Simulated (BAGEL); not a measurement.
# A workflow on COF2 (carbonyl fluoride)

Wanted: a single-point energy (HF/6-31G*), then a single-point energy (CASPT2(2,2)/6-31G*) of COF2 (carbonyl fluoride). 

Program for the calculation: BAGEL 1.2.2.

4 further runs of the same task are left out: 2 that didn't finish, 2 set aside as unsound or not needed.

**What was measured.**

NIST CCCBDB quotes, for the gas: dipole moment 0.95 D.

The runs below are set against these values where they give the same quantity.

## Step 1: The molecule

COF2 has 4 atoms, charge 0, and is taken as a singlet. SMILES: `O=C(F)F`. Geometry: relaxed at PBE0-D4/def2-TZVP.

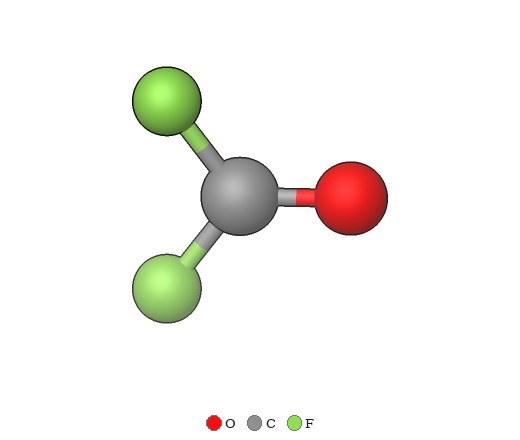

The structure, seen from a chosen angle (oxygen red, carbon grey, fluorine green).

## Step 2: The energy at HF/6-31G(d) (density fitting with svp-jkfit, spherical functions) (run 1)

Input file hf.json:

```json
{ "bagel" : [

{
  "title" : "molecule",
  "basis" : "6-31gs.json",
  "df_basis" : "svp-jkfit",
  "angstrom" : false,
  "geometry" : [
    { "atom" : "O", "xyz" : [    -2.34828707,    -0.29744289,     0.29084775 ] },
    { "atom" : "C", "xyz" : [    -0.17353355,    -0.02197751,     0.02148619 ] },
    { "atom" : "F", "xyz" : [     1.59774454,    -1.56217990,     0.80250999 ] },
    { "atom" : "F", "xyz" : [     0.92405718,     1.88160030,    -1.11486282 ] }
  ]
},

{
  "title" : "hf"
},

{
  "title" : "print",
  "file" : "orbitals.molden",
  "orbitals" : true
}

]}
```

The basis set 6-31G* is read from a file made from the Basis Set Exchange's data (not shown).

Command:

```sh
BAGEL_NUM_THREADS=1 BAGEL hf.json > hf.out
```

Output:

```text
* using 1 threads per process

  ===============================================================
  ===============================================================

  *** Geometry ***

  { "atom" : "O", "xyz" : [     -2.348287,     -0.297443,      0.290848 ] },
  { "atom" : "C", "xyz" : [     -0.173534,     -0.021978,      0.021486 ] },
  { "atom" : "F", "xyz" : [      1.597745,     -1.562180,      0.802510 ] },
  { "atom" : "F", "xyz" : [      0.924057,      1.881600,     -1.114863 ] },

  Number of auxiliary basis functions:      306

  Since a DF basis is specified, we compute 2- and 3-index integrals:
    o Being stored without compression. Storage requirement is 0.008 GB

  Number of basis functions:       56
  Number of electrons      :       32

    * METHOD: MOLECULE                             0.07

  *** RHF ***

  === Nuclear Repulsion ===
   120.1364229587

      * DIIS with orbital gradients will be used.

  === RHF iteration (6-31gs.json) ===
      0       -311.36016818          0.03628553           0.01
      1       -311.49730926          0.02641317           0.01
      2       -311.60940444          0.00198356           0.01
      3       -311.61064353          0.00118203           0.01
      4       -311.61104906          0.00028827           0.01
      5       -311.61110932          0.00010043           0.01
      6       -311.61111580          0.00002645           0.01
      7       -311.61111616          0.00000740           0.01
      8       -311.61111618          0.00000327           0.01
      9       -311.61111619          0.00000126           0.01
     10       -311.61111619          0.00000055           0.01
     11       -311.61111619          0.00000009           0.01
     12       -311.61111619          0.00000002           0.01
     13       -311.61111619          0.00000001           0.01
    * SCF iteration converged.

    * Permanent dipole moment:
           (   -0.488163,    -0.061841,     0.060468) a.u.

    * METHOD: HF                                   0.24

    * METHOD: PRINT                                0.01

  ===============================================================
```

Wall time 0.5 s (1 thread of Intel Xeon Platinum 8488C (Sapphire Rapids), shared host).

## Step 3: The energy at CASPT2(2,2)/6-31G(d) (density fitting with svp-jkfit, spherical functions) (run 2)

Input file calc.json:

```json
{ "bagel": [

{
  "title": "molecule",
  "basis": "6-31gs.json",
  "df_basis": "svp-jkfit",
  "angstrom": "false",
  "geometry": [
    { "atom": "O", "xyz": [    -2.34828707,    -0.29744289,     0.29084775 ] },
    { "atom": "C", "xyz": [    -0.17353355,    -0.02197751,     0.02148619 ] },
    { "atom": "F", "xyz": [     1.59774454,    -1.56217990,     0.80250999 ] },
    { "atom": "F", "xyz": [     0.92405718,     1.88160030,    -1.11486282 ] }
  ]
},

{
  "title": "hf"
},

{
  "title": "casscf",
  "nstate": 1,
  "nact": 2,
  "nclosed": 15,
  "active": [7, 24],
  "maxiter": 200,
  "natocc": "true"
},

{
  "title": "print",
  "file": "orbitals.molden",
  "orbitals": "true"
},

{
  "title": "smith",
  "method": "caspt2",
  "ms": "true",
  "xms": "true",
  "sssr": "true",
  "shift": 0.0,
  "ncore": 4
}

]}
```

The basis set 6-31G* is read from a file made from the Basis Set Exchange's data (not shown).

Command:

```sh
BAGEL_NUM_THREADS=1 BAGEL calc.json > calc.out
```

Output:

```text
* using 1 threads per process

  ===============================================================
  ===============================================================

  *** Geometry ***

  { "atom" : "O", "xyz" : [     -2.348287,     -0.297443,      0.290848 ] },
  { "atom" : "C", "xyz" : [     -0.173534,     -0.021978,      0.021486 ] },
  { "atom" : "F", "xyz" : [      1.597745,     -1.562180,      0.802510 ] },
  { "atom" : "F", "xyz" : [      0.924057,      1.881600,     -1.114863 ] },

  Number of auxiliary basis functions:      306

  Since a DF basis is specified, we compute 2- and 3-index integrals:
    o Being stored without compression. Storage requirement is 0.008 GB

  Number of basis functions:       56
  Number of electrons      :       32

    * METHOD: MOLECULE                             0.07

  *** RHF ***

  === Nuclear Repulsion ===
   120.1364229587

      * DIIS with orbital gradients will be used.

  === RHF iteration (6-31gs.json) ===
      0       -311.36016818          0.03628553           0.01
      1       -311.49730926          0.02641317           0.01
      2       -311.60940444          0.00198356           0.01
      3       -311.61064353          0.00118203           0.01
      4       -311.61104906          0.00028827           0.01
      5       -311.61110932          0.00010043           0.01
      6       -311.61111580          0.00002645           0.01
      7       -311.61111616          0.00000740           0.01
      8       -311.61111618          0.00000327           0.01
      9       -311.61111619          0.00000126           0.01
     10       -311.61111619          0.00000055           0.01
     11       -311.61111619          0.00000009           0.01
     12       -311.61111619          0.00000002           0.01
     13       -311.61111619          0.00000001           0.01
    * SCF iteration converged.

    * Permanent dipole moment:
           (   -0.488163,    -0.061841,     0.060468) a.u.

    * METHOD: HF                                   0.24

  ---------------------------
      CASSCF calculation
  ---------------------------

    ==== Active orbitals : =====
         Orbital 7
         Orbital 24
    ============================

    * nstate   :      1
    * nclosed  :     15
    * nact     :      2
    * nvirt    :     39
  === CASSCF iteration (6-31gs.json) ===

    * Using the second-order algorithm

      0  0      -311.61236027     2.57e-04      0.01

      1  0      -311.62293032     8.27e-04      0.06

      2  0      -311.62473643     1.61e-04      0.07

      3  0      -311.62483511     5.49e-05      0.08

      4  0      -311.62483805     2.09e-05      0.08

      5  0      -311.62483812     7.42e-06      0.09

      6  0      -311.62483812     2.50e-06      0.09

      7  0      -311.62483812     8.28e-07      0.09

      8  0      -311.62483812     2.72e-07      0.09

      9  0      -311.62483812     8.92e-08      0.09

     10  0      -311.62483812     2.92e-08      0.08

     11  0      -311.62483812     9.57e-09      0.08

    * Second-order optimization converged. *

     guess   0:   closed 1.                   open ..

  === FCI iteration ===

      0  0      -311.61106276     1.04e-01      0.00
      1  0      -311.62483629     8.97e-04      0.00
      2  0 *    -311.62483812     5.41e-16      0.00

     * ci vector, state   0, <S^2> = 0.0000
       2.     0.9978195959
       .2    -0.0660004098

    * METHOD: CASSCF                               0.94

    * METHOD: PRINT                                0.01

  === SMITH program ===

    * freezing 4 orbitals

    * Approximate memory requirement for SMITH calulation per MPI process:
      o Storage requirement for T-amplitude, lambda, and residual is 0.00 GB
      o Storage requirement for MO integrals is 0.00 GB
    * Calculating and saving rdm4f

    * Zeroth order energy : state  0       -2.0779782578

    * CASPT2 iteration is performed using redundant basis

      ---- iteration ----

        0    -0.61118187     0.01197917      0.03
        1    -0.61484109     0.00294579      0.03
        2    -0.61505038     0.00044297      0.03
        3    -0.61505750     0.00010547      0.03
        4    -0.61505777     0.00001514      0.03
        5    -0.61505778     0.00000408      0.03
        6    -0.61505778     0.00000081      0.03

      -------------------

    * CASPT2 energy : state  0     -312.2398959032
        reference weight              0.8636185107

    * METHOD: SMITH                                0.29

  ===============================================================
```

It took 1.7 s on 1 thread of Intel Xeon Platinum 8488C (Sapphire Rapids), shared host.

## Step 4: Outcome

| quantity | value |
| --- | --- |
| run 1, HF/6-31G*: total energy | -311.61112 Eh |
| run 1, HF/6-31G*: dipole moment | 1.26 D |
| run 1, HF/6-31G*: HOMO energy | -14.96 eV |
| run 1, HF/6-31G*: LUMO energy | 4.71 eV |
| run 1, HF/6-31G*: HOMO–LUMO gap | 19.67 eV |
| run 2, CASPT2(2,2)/6-31G*: total energy | -312.23990 Eh |

In words: At HF/6-31G*: The measured dipole moment is 0.95 D (NIST CCCBDB); the computed value is 0.31 D (33 %) too high.
